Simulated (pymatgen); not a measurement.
# The Debye–Waller factor in a powder pattern: EuMg

EuMg in the cubic space group Pm3̄m, a = 4.041 Å (computed by DFT). The lines were computed for Cu Kα₁ radiation (1.5406 Å) by kinematic theory, once with the atoms at rest and then with B factors that average 1.04 Å², 2.08 Å² and 4.16 Å². Each pattern is scaled to its strongest line; the right panel compares each line with its height for atoms at rest, relative to the line at the lowest angle.

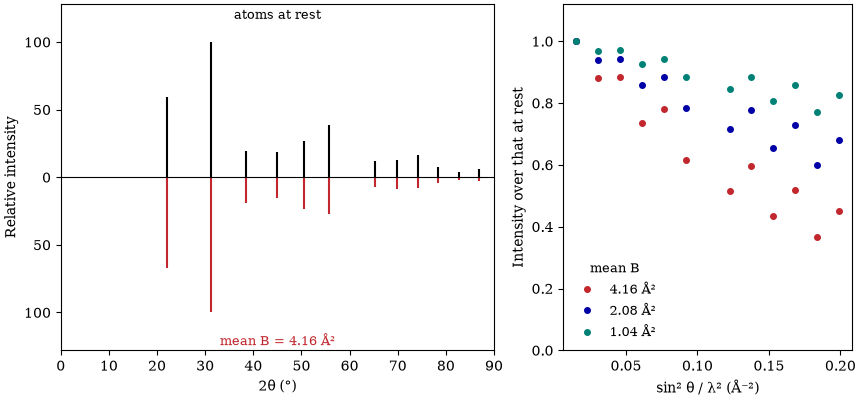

Thermal motion leaves every line where it is and weakens it by exp(−2B sin² θ/λ²), the more the higher the angle. (320) at 86.82°, the line at the highest angle that all runs share, keeps 45 % of its intensity when B averages 4.16 Å², measured against (100) at 21.98°. The formula with that mean B gives 22 %. The difference comes from the atoms' unlike B factors, which weigh differently in each line. Whether EuMg takes this structure at room conditions isn't tested here.

Run times and hardware (pymatgen, X-ray powder pattern, EuMg): 4 runs, 1.2 s each, on 1 thread of Arm Neoverse V2, shared host.
